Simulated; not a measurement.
# Valence spectra of KCdCO₃F from ultraviolet to X-rays

KCdCO₃F (space group P6̄c2, No. 188), a = 5.135 Å and c = 8.846 Å. Computed with LDA (a plane-wave cutoff of 420 eV and 6 × 6 × 4 k-points); the density of states was taken on 12 × 12 × 6 k-points. Each shell's density of states is weighted with its atomic cross section and its angular factor (unpolarised light, analyser at 90°) and broadened (Gaussian of 0.15 eV, Lorentzian of 0.2 eV growing by 0.03 eV per eV of depth).

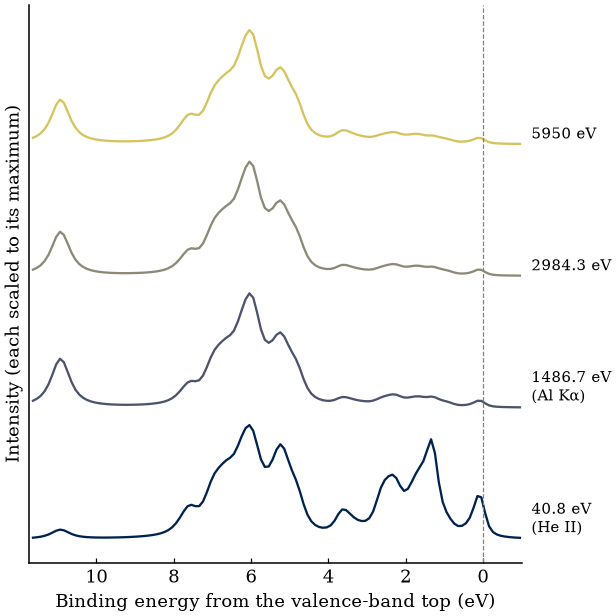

Shares of the plotted intensity:

```
    photon energy  Cd 4d (%)  O 2p (%)  F 2p (%)  K 3p (%)
  40.8 eV (He II)         45        36        14         1
1486.7 eV (Al Kα)         77         2         2        13
        2984.3 eV         78         1         1        12
          5950 eV         75         1         1        12
```

The strongest peak in the plot stays near 6.0 eV at every photon energy. Cd 4d gives 45 % of the plotted intensity at 40.8 eV and 75 % at 5950 eV. Another strong line lies outside the plot: K 3s at 27.1 eV (with 5950 eV photons). Deeper filled states (mostly O 2s, near 18.3 eV) aren't shown.

Kohn–Sham levels stand in for ionisation energies here, which is an approximation. With LDA, a closed shell like Cd 4d comes out too close to the valence-band top.

Cost of the run (SCF, bands and DOS, LDA, KCdCO3F, 14 atoms, k-mesh 6×6×4, cutoff 420 eV, dense mesh 12×12×6): 2.4 min of wall time on 2 threads of Arm Neoverse V2, shared host.
